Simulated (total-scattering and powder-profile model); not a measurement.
# BaSi₂: the same G(r) from short and from long data

BaSi₂, cubic, space group P4₃32 (No. 212), a = 6.760 Å (computed by DFT). G(r) was computed from the structure for X-rays, with the data cut at Q = 12 and 22 Å⁻¹.

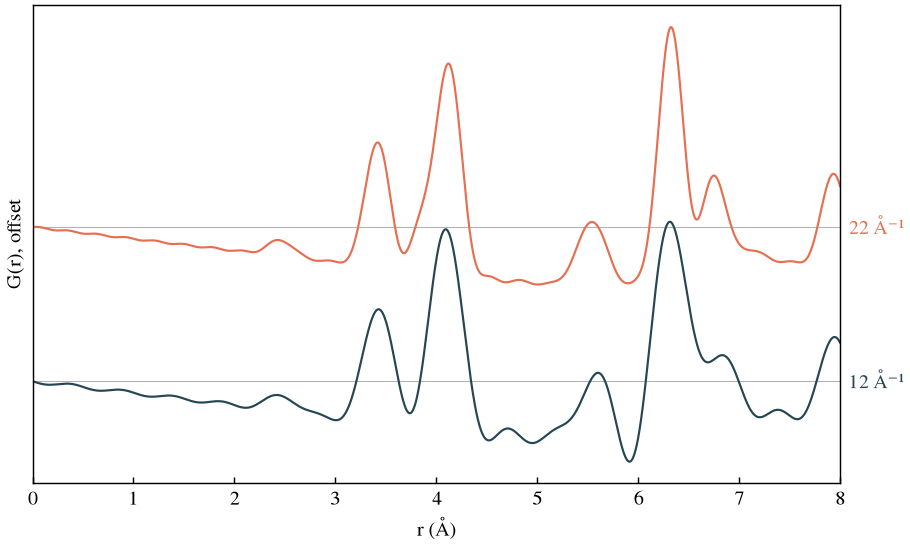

Two distances can be told apart only if they differ by about π/Q_max, which is 0.26 Å at 12 Å⁻¹ and 0.14 Å at 22 Å⁻¹. Thermal motion sets another limit: the pairs at the first distance alone give a peak about 0.29 Å wide, however far the data go. The cut also leaves ripples around every peak, with a period of about 2π/Q_max, 0.52 Å in the lowest curve. They are no distances, though they look like small peaks. The structure is taken as given: this run doesn't tell whether it is the form that the compound takes at room conditions.
